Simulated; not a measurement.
# The band structure of CuI by LDA and r²SCAN

Marshite (CuI), cubic, space group F4̄3m (No. 216), a = 5.862 Å. The same cell and path were run with LDA and r²SCAN. Each set has its zero at its own valence-band top.

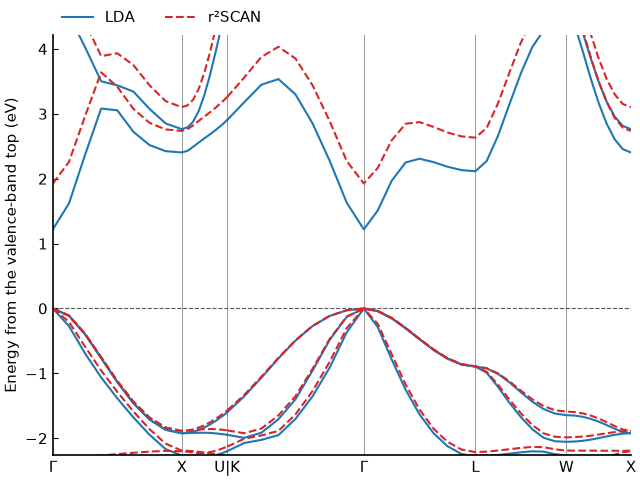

| functional | gap on the path (eV) | smallest vertical gap (eV) | valence top | conduction bottom |
| --- | --- | --- | --- | --- |
| LDA | 1.22 | 1.22 | Γ | Γ |
| r²SCAN | 1.93 | 1.93 | Γ | Γ |

r²SCAN gives the widest gap on this path, 1.93 eV, and LDA the narrowest, 1.22 eV: 0.71 eV apart. Both band edges stay at the same points. No spin–orbit coupling is included, which for I changes the bands noticeably.

Unless a measurement is named, the values are calculated.

Wall times of the underlying runs (CuI, 2 atoms, k-mesh 8×8×8), all on 2 threads of AMD EPYC 9R45 (Zen 5), shared host:

| run | level | cutoff | dense mesh | wall time |
| --- | --- | --- | --- | --- |
| cell relaxation | LDA | 420 eV | – | 1.2 s |
| SCF, dense-mesh levels and bands, from a saved state | LDA | 420 eV | 20×20×20 | 3.8 s |
| SCF | r2SCAN | 500 eV | – | 1.8 s |
| SCF, dense-mesh levels and bands, from a saved state | r2SCAN | 500 eV | 18×18×18 | 5.6 s |
